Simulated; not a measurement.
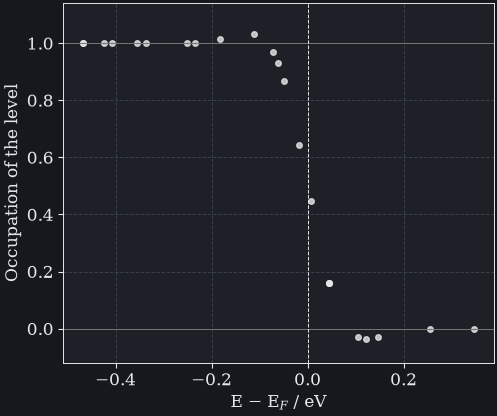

Occupations of the one-electron levels of the k mesh against their energy, from a run on LuPt3, space group Pm-3m (No. 221), 4 atoms in the cell, with the program.

Which smearing scheme was used (Fermi-Dirac, Gaussian, Methfessel-Paxton or cold), and about what width?

Methfessel-Paxton smearing with a width of 0.1 eV. The occupations overshoot on both sides, up to 1.033 below the Fermi level and down to −0.035 above it; for the first-order scheme these extremes (±0.035) lie 1.22 widths, here 0.12 eV, from the Fermi level.

Cost: the run behind this (4 atoms in its input) took 3.8 s of wall time on one thread of AMD EPYC 9R45 (Zen 5). The host was shared with other jobs. The program was a development build.
